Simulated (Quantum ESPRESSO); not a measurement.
# Bands by layer and vacuum level of monolayer GaS, strain +3 %, part 3 of 4

Aim: the bands that angle-resolved photoemission would see on monolayer GaS, strain +3 %, and the vacuum level.

Quantum ESPRESSO 7.5; DFT, PBEsol, plane waves, ultrasoft GBRV pseudopotentials, scalar-relativistic.

So far, gap on the k-mesh (eV): step 3 (relaxing the atoms) 1.81.

### 4. Self-consistent run

The self-consistent run comes first.

The input, scf.in:

```
&control
  calculation = 'scf'
  prefix = 'pes'
  outdir = './tmp'
  pseudo_dir = './pp'
  tprnfor = .true.
/
&system
  ibrav = 0
  nat = 4
  ntyp = 2
  ecutwfc = 40.0
  ecutrho = 200.0
  occupations = 'smearing'
  nbnd = 33
  smearing = 'fd'
  degauss = 0.00147
/
&electrons
  conv_thr = 2.4e-08
  mixing_beta = 0.3
  electron_maxstep = 120
  mixing_mode = 'local-TF'
/
ATOMIC_SPECIES
S 32.0600 s_pbesol_v1.4.uspp.F.UPF
Ga 69.7230 ga_pbesol_v1.4.uspp.F.UPF
CELL_PARAMETERS angstrom
 3.692549880 0.000000000 0.000000000
 -1.846274940 3.197840510 0.000000000
 0.000000000 0.000000000 19.650000170
ATOMIC_POSITIONS crystal
S 0.666666670 0.333333330 0.613667010
Ga 0.333333330 0.666666670 0.561805800
Ga 0.333333330 0.666666670 0.438194200
S 0.666666670 0.333333330 0.386332990
K_POINTS automatic
12 12 1 0 0 0
```

Started as:

```console
$ OMP_NUM_THREADS=1 mpirun -n 4 pw.x -nk 4 -in scf.in > scf.out
```

The log of the run:

```text
[banner, memory and clock lines left out]
Program PWSCF v.7.5 starts

          URL

     Message from routine setup:
     using ibrav=0 with symmetry is DISCOURAGED, use correct ibrav instead

     G-vector sticks info

     bravais-lattice index     =            0
     lattice parameter (alat)  =       6.9779  a.u.
     unit-cell volume          =    1565.8218 (a.u.)^3
     number of atoms/cell      =            4
     number of atomic types    =            2
     number of electrons       =        50.00
     number of Kohn-Sham states=           33
     kinetic-energy cutoff     =      40.0000  Ry
     charge density cutoff     =     200.0000  Ry
     scf convergence threshold =      2.4E-08
     mixing beta               =       0.3000
     number of iterations used =            8  local-TF  mixing
     Exchange-correlation= SLA  PW   PSX  PSC
                           (   1   4  10   8   0   0   0)

     celldm(1)=   6.977908  celldm(2)=   0.000000  celldm(3)=   0.000000
     celldm(4)=   0.000000  celldm(5)=   0.000000  celldm(6)=   0.000000

     crystal axes: (cart. coord. in units of alat)
               a(1) = (   1.000000   0.000000   0.000000 )
               a(2) = (  -0.500000   0.866025   0.000000 )
               a(3) = (   0.000000   0.000000   5.321526 )

     reciprocal axes: (cart. coord. in units 2 pi/alat)
               b(1) = (  1.000000  0.577351 -0.000000 )
               b(2) = (  0.000000  1.154701  0.000000 )
               b(3) = (  0.000000 -0.000000  0.187916 )

     PseudoPot. # 1 for S  read from file:
     ./pp/s_pbesol_v1.4.uspp.F.UPF
     Pseudo is Ultrasoft + core correction, Zval =  6.0
     Generated by new atomic code, or converted to UPF format
     Using radial grid of  907 points,  6 beta functions with:
                l(1) =   0
                l(2) =   0
                l(3) =   1
                l(4) =   1
                l(5) =   2
                l(6) =   2
     Q(r) pseudized with  8 coefficients,  rinner =    1.300   1.300   1.300
                                                       1.300   1.300

     PseudoPot. # 2 for Ga read from file:
     ./pp/ga_pbesol_v1.4.uspp.F.UPF
     Pseudo is Ultrasoft + core correction, Zval = 19.0
     Generated by new atomic code, or converted to UPF format
     Using radial grid of  871 points,  6 beta functions with:
                l(1) =   0
                l(2) =   0
                l(3) =   1
                l(4) =   1
                l(5) =   2
                l(6) =   2
     Q(r) pseudized with  8 coefficients,  rinner =    1.250   1.250   1.250
                                                       1.250   1.250

     atomic species   valence    mass     pseudopotential
     S                 6.00    32.06000     S ( 1.00)
     Ga               19.00    69.72300     Ga( 1.00)

     12 Sym. Ops. (no inversion) found

   Cartesian axes

     site n.     atom                  positions (alat units)
         1        S      tau(   1) = (   0.5000000   0.2886750   3.2656449  )
         2        Ga     tau(   2) = (  -0.0000000   0.5773500   2.9896642  )
         3        Ga     tau(   3) = (  -0.0000000   0.5773500   2.3318618  )
         4        S      tau(   4) = (   0.5000000   0.2886750   2.0558810  )

     number of k points=    19  Fermi-Dirac smearing, width (Ry)=  0.0015
                       cart. coord. in units 2pi/alat
        k(    1) = (   0.0000000   0.0000000   0.0000000), wk =   0.0138889
        k(    2) = (   0.0000000   0.0962251   0.0000000), wk =   0.0833333
        k(    3) = (   0.0000000   0.1924502   0.0000000), wk =   0.0833333
        k(    4) = (   0.0000000   0.2886753   0.0000000), wk =   0.0833333
        k(    5) = (   0.0000000   0.3849004   0.0000000), wk =   0.0833333
        k(    6) = (   0.0000000   0.4811254   0.0000000), wk =   0.0833333
        k(    7) = (   0.0000000  -0.5773505   0.0000000), wk =   0.0416667
        k(    8) = (   0.0833333   0.1443376   0.0000000), wk =   0.0833333
        k(    9) = (   0.0833333   0.2405627   0.0000000), wk =   0.1666667
        k(   10) = (   0.0833333   0.3367878   0.0000000), wk =   0.1666667
        k(   11) = (   0.0833333   0.4330129   0.0000000), wk =   0.1666667
        k(   12) = (   0.0833333   0.5292380   0.0000000), wk =   0.1666667
        k(   13) = (   0.1666667   0.2886753   0.0000000), wk =   0.0833333
        k(   14) = (   0.1666667   0.3849004   0.0000000), wk =   0.1666667
        k(   15) = (   0.1666667   0.4811254   0.0000000), wk =   0.1666667
        k(   16) = (   0.1666667   0.5773505   0.0000000), wk =   0.0833333
        k(   17) = (   0.2500000   0.4330129   0.0000000), wk =   0.0833333
        k(   18) = (   0.2500000   0.5292380   0.0000000), wk =   0.1666667
        k(   19) = (   0.3333333   0.5773505   0.0000000), wk =   0.0277778

     Dense  grid:    74771 G-vectors     FFT dimensions: (  32,  32, 180)

     Smooth grid:    53423 G-vectors     FFT dimensions: (  30,  30, 150)

     Initial potential from superposition of free atoms

     starting charge      47.9999, renormalised to      50.0000

     negative rho (up, down):  2.319E-03 0.000E+00
     Starting wfcs are   32 randomized atomic wfcs +    1 random wfcs

     per-process dynamical memory:    66.0 Mb

     Self-consistent Calculation

     iteration #  1     ecut=    40.00 Ry     beta= 0.30
     Davidson diagonalization with overlap
     ethr =  1.00E-02,  avg # of iterations =  8.1

     negative rho (up, down):  3.737E-03 0.000E+00

     total energy              =    -878.58039535 Ry
     estimated scf accuracy    <       9.55680781 Ry

     iteration #  2     ecut=    40.00 Ry     beta= 0.30
     Davidson diagonalization with overlap
     ethr =  1.00E-02,  avg # of iterations =  1.4

     negative rho (up, down):  7.749E-03 0.000E+00

     total energy              =    -877.90337726 Ry
     estimated scf accuracy    <       2.83503532 Ry

     iteration #  3     ecut=    40.00 Ry     beta= 0.30
     Davidson diagonalization with overlap
     ethr =  5.67E-03,  avg # of iterations =  2.0

     negative rho (up, down):  1.653E-02 0.000E+00

     total energy              =    -878.09928487 Ry
     estimated scf accuracy    <       0.31819574 Ry

     iteration #  4     ecut=    40.00 Ry     beta= 0.30
     Davidson diagonalization with overlap
     ethr =  6.36E-04,  avg # of iterations =  4.4

     negative rho (up, down):  2.111E-02 0.000E+00

     total energy              =    -878.14270080 Ry
     estimated scf accuracy    <       0.15563112 Ry

     iteration #  5     ecut=    40.00 Ry     beta= 0.30
[...]
total energy              =    -878.19068927 Ry
     estimated scf accuracy    <       0.00341547 Ry

     iteration #  8     ecut=    40.00 Ry     beta= 0.30
     Davidson diagonalization with overlap
     ethr =  6.83E-06,  avg # of iterations =  6.2

     negative rho (up, down):  1.526E-02 0.000E+00

     total energy              =    -878.18866883 Ry
     estimated scf accuracy    <       0.00273642 Ry

     iteration #  9     ecut=    40.00 Ry     beta= 0.30
     Davidson diagonalization with overlap
     ethr =  5.47E-06,  avg # of iterations =  7.6

     negative rho (up, down):  1.047E-02 0.000E+00

     total energy              =    -878.18908943 Ry
     estimated scf accuracy    <       0.00048098 Ry

     iteration # 10     ecut=    40.00 Ry     beta= 0.30
     Davidson diagonalization with overlap
     ethr =  9.62E-07,  avg # of iterations =  9.2

     negative rho (up, down):  3.094E-03 0.000E+00

     total energy              =    -878.18825939 Ry
     estimated scf accuracy    <       0.00194154 Ry

     iteration # 11     ecut=    40.00 Ry     beta= 0.30
     Davidson diagonalization with overlap
     ethr =  9.62E-07,  avg # of iterations =  9.4

     negative rho (up, down):  1.402E-03 0.000E+00

     total energy              =    -878.18900288 Ry
     estimated scf accuracy    <       0.00048288 Ry

     iteration # 12     ecut=    40.00 Ry     beta= 0.30
     Davidson diagonalization with overlap
     ethr =  9.62E-07,  avg # of iterations =  7.2

     negative rho (up, down):  4.456E-04 0.000E+00

     total energy              =    -878.18891045 Ry
     estimated scf accuracy    <       0.00016381 Ry

     iteration # 13     ecut=    40.00 Ry     beta= 0.30
     Davidson diagonalization with overlap
     ethr =  3.28E-07,  avg # of iterations =  8.4

     negative rho (up, down):  3.859E-04 0.000E+00

     total energy              =    -878.18895376 Ry
     estimated scf accuracy    <       0.00000148 Ry

     iteration # 14     ecut=    40.00 Ry     beta= 0.30
     Davidson diagonalization with overlap
     ethr =  2.95E-09,  avg # of iterations =  5.1

     negative rho (up, down):  3.680E-04 0.000E+00

     total energy              =    -878.18895528 Ry
     estimated scf accuracy    <       0.00000056 Ry

     iteration # 15     ecut=    40.00 Ry     beta= 0.30
     Davidson diagonalization with overlap
     ethr =  1.13E-09,  avg # of iterations =  2.0

     negative rho (up, down):  3.508E-04 0.000E+00

     total energy              =    -878.18895478 Ry
     estimated scf accuracy    <       0.00000108 Ry

     iteration # 16     ecut=    40.00 Ry     beta= 0.30
     Davidson diagonalization with overlap
     ethr =  1.13E-09,  avg # of iterations =  2.0

     negative rho (up, down):  3.429E-04 0.000E+00

     total energy              =    -878.18895503 Ry
     estimated scf accuracy    <       0.00000005 Ry

     iteration # 17     ecut=    40.00 Ry     beta= 0.30
     Davidson diagonalization with overlap
     ethr =  9.31E-11,  avg # of iterations =  2.5

     negative rho (up, down):  3.383E-04 0.000E+00

     End of self-consistent calculation

          k = 0.0000 0.0000 0.0000 (  6621 PWs)   bands (ev):

   -95.0525 -95.0525 -95.0511 -95.0511 -95.0213 -95.0053 -15.8776 -15.7203
   -15.7203 -15.6544 -15.6544 -15.6414 -15.6414 -15.5690 -15.4843 -15.4843
   -14.8197 -14.4830  -7.4218  -4.5972  -2.7393  -2.7393  -2.6179  -2.6179
    -1.5453   0.3915   1.4726   3.2943   3.2943   4.2045   4.3417   4.5667
     5.2160

          k = 0.0000 0.0962 0.0000 (  6608 PWs)   bands (ev):

   -95.0525 -95.0525 -95.0511 -95.0510 -95.0212 -95.0052 -15.8791 -15.7385
   -15.7188 -15.6943 -15.6507 -15.6431 -15.6392 -15.5449 -15.4847 -15.4763
   -14.7340 -14.4121  -7.3869  -4.6226  -3.2237  -3.0618  -2.8451  -2.7099
    -1.4533   0.8238   1.8263   3.0004   3.4400   4.2507   4.3099   4.5604
     4.7797

          k = 0.0000 0.1925 0.0000 (  6622 PWs)   bands (ev):

   -95.0527 -95.0525 -95.0512 -95.0510 -95.0213 -95.0053 -15.8873 -15.7734
   -15.7567 -15.7155 -15.6479 -15.6405 -15.6326 -15.5286 -15.4859 -15.4493
   -14.4987 -14.2100  -7.3247  -4.9156  -4.1090  -3.6676  -3.1098  -2.9428
    -1.4236   1.4545   1.8848   3.1456   3.7696   4.0145   4.5716   4.7990
     5.5002

          k = 0.0000 0.2887 0.0000 (  6664 PWs)   bands (ev):

   -95.0529 -95.0527 -95.0514 -95.0510 -95.0213 -95.0052 -15.9092 -15.8122
   -15.7960 -15.7127 -15.6545 -15.6265 -15.6217 -15.5278 -15.4874 -15.4178
   -14.1572 -13.9082  -7.3952  -5.7360  -4.8024  -3.7286  -3.4274  -3.2267
    -1.5834   1.3412   1.5683   3.6646   3.9616   4.0542   5.0172   5.0971
     5.8562

          k = 0.0000 0.3849 0.0000 (  6676 PWs)   bands (ev):

[...]
6.4800

          k = 0.0000 0.4811 0.0000 (  6708 PWs)   bands (ev):

[...]
7.1503

          k = 0.0000-0.5774 0.0000 (  6708 PWs)   bands (ev):

[...]
7.2226

          k = 0.0833 0.1443 0.0000 (  6639 PWs)   bands (ev):

[...]
5.4498

          k = 0.0833 0.2406 0.0000 (  6678 PWs)   bands (ev):

[...]
5.3462

          k = 0.0833 0.3368 0.0000 (  6689 PWs)   bands (ev):

[...]
5.9890

          k = 0.0833 0.4330 0.0000 (  6704 PWs)   bands (ev):

[...]
6.5369

          k = 0.0833 0.5292 0.0000 (  6697 PWs)   bands (ev):

[...]
7.4006

          k = 0.1667 0.2887 0.0000 (  6711 PWs)   bands (ev):

[...]
5.6649

          k = 0.1667 0.3849 0.0000 (  6715 PWs)   bands (ev):

[...]
6.3492

          k = 0.1667 0.4811 0.0000 (  6705 PWs)   bands (ev):

[...]
6.6929

          k = 0.1667 0.5774 0.0000 (  6715 PWs)   bands (ev):

[...]
7.4809

          k = 0.2500 0.4330 0.0000 (  6719 PWs)   bands (ev):

[...]
6.2644

          k = 0.2500 0.5292 0.0000 (  6704 PWs)   bands (ev):

   -95.0528 -95.0528 -95.0517 -95.0516 -95.0215 -95.0051 -15.9616 -15.8908
   -15.8033 -15.7251 -15.6515 -15.6120 -15.6046 -15.5195 -15.5024 -15.3704
   -13.1255 -13.0038  -8.2922  -7.3159  -5.5517  -5.1143  -3.9659  -3.1020
    -2.7387   1.3947   2.2404   3.4364   4.4237   4.6636   5.6547   6.7747
     6.8356

          k = 0.3333 0.5774 0.0000 (  6717 PWs)   bands (ev):

   -95.0528 -95.0528 -95.0517 -95.0517 -95.0216 -95.0051 -15.9626 -15.8934
   -15.8032 -15.7274 -15.6482 -15.6151 -15.6045 -15.5130 -15.5088 -15.3690
   -13.0541 -12.9427  -8.3085  -7.3255  -5.7772  -5.3491  -3.7629  -3.0558
    -2.9021   1.2682   2.3388   3.5284   4.4629   5.1591   6.0125   6.7842
     7.1009

     the Fermi energy is    -0.3608 ev

!    total energy              =    -878.18895501 Ry
     estimated scf accuracy    <       0.00000002 Ry
     smearing contrib. (-TS)   =       0.00000000 Ry
     internal energy E=F+TS    =    -878.18895501 Ry

     The total energy is F=E-TS. E is the sum of the following terms:
     one-electron contribution =   -3169.69730826 Ry
     hartree contribution      =    1586.47253721 Ry
     xc contribution           =    -112.64919921 Ry
     ewald contribution        =     817.68501525 Ry

     convergence has been achieved in  17 iterations

     negative rho (up, down):  3.383E-04 0.000E+00

     Forces acting on atoms (cartesian axes, Ry/au):

     atom    1 type  1   force =     0.00000000    0.00000000    0.00284662
     atom    2 type  2   force =     0.00000000    0.00000000   -0.00038145
     atom    3 type  2   force =     0.00000000    0.00000000    0.00038145
     atom    4 type  1   force =    -0.00000000    0.00000000   -0.00284662

     Total force =     0.004062     Total SCF correction =     0.001366
     SCF correction compared to forces is large: reduce conv_thr to get better values

     XML data file, charge density, pseudopotentials, collected wavefunctions

                                        0.00s GPU  (     454 calls)
```

It took 80 s on 4 MPI ranks of Intel Xeon at 2.70GHz, shared host; 5.2 min of CPU time.

This step gave:

```yaml
free_energy: -11948.3694 eV
fermi_energy: -0.3608 eV
gap_on_the_k_mesh: 1.802 eV
```

### 5. Planar potential and vacuum level

pp.x writes the bare plus Hartree potential and average.x takes its planar mean, whose flat part in the vacuum is the vacuum level.

The input, pp.in:

```
&inputpp
  prefix = 'pes'
  outdir = './tmp'
  filplot = 'v.dat'
  plot_num = 11
/
```

The input, average.in:

```
1
v.dat
1.0
400
3
3.779
```

Started as:

```console
$ OMP_NUM_THREADS=1 pp.x -in pp.in > pp.out
$ OMP_NUM_THREADS=1 average.x < average.in > average.out
```

The log of the run:

```text
[banner, memory and clock lines left out]
Program POST-PROC v.7.5 starts

          URL

     ./tmp/pes.save/

     IMPORTANT: XC functional enforced from input :
     Exchange-correlation= PBESOL
                           (   1   4  10   8   0   0   0)
     Any further DFT definition will be discarded
     Please, verify this is what you really want

     G-vector sticks info

     negative rho (up, down):  3.383E-04 0.000E+00

     Calling punch_plot, plot_num =  11
     Writing data to file  v.dat
     Message from routine chdens:
     namelist plot not found or invalid, exiting
```

Wall time 4.8 s (1 MPI rank).

This step gave:

- ionisation potential, upper face: 6.059 eV
- upper vacuum level less the lowest empty level (Kohn–Sham affinity): 4.257 eV
- ionisation potential, lower face: 6.059 eV

From the valence-band maximum. Table of planar mean, electrostatic potential by z:

| z (Å) | planar mean, electrostatic potential (eV) |
| --- | --- |
| 0 | 6.06 |
| 1 | 6.06 |
| 2 | 6.06 |
| 3 | 6.06 |
| 4 | 6.06 |
| 5 | 6.04 |
| 6 | 5.77 |
| 7 | -0.248 |
| 8 | -9.57 |
| 9 | -4.64 |
| 10 | 2.54 |
| 11 | -7.86 |
| 12 | -10.4 |
| 13 | 3.87 |
| 14 | 5.96 |
| 15 | 6.05 |
| 16 | 6.06 |
| 17 | 6.06 |
| 18 | 6.06 |
| 19 | 6.06 |

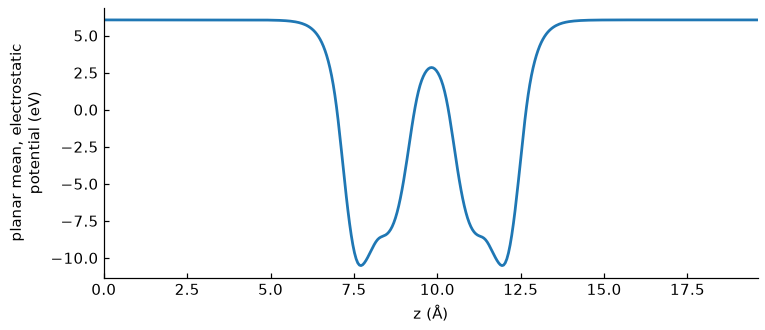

Planar mean, electrostatic potential against z.

[end of part 3 of 4]

[Logs are printed without paths, hosts, clocks, repeated set-up lines and the standing remarks that a program may print on its own settings, such as how far it seeks lower states.]

[Hosts, paths, dates, database ids (printed as entryN), source tags and the programs' standing remarks are cut or masked in the printed files.]

[Maps of the electrostatic potential energy from the unnamed code leave out the sawtooth potential of an applied field or a dipole correction, so their vacuum need not be flat; work functions include it.]
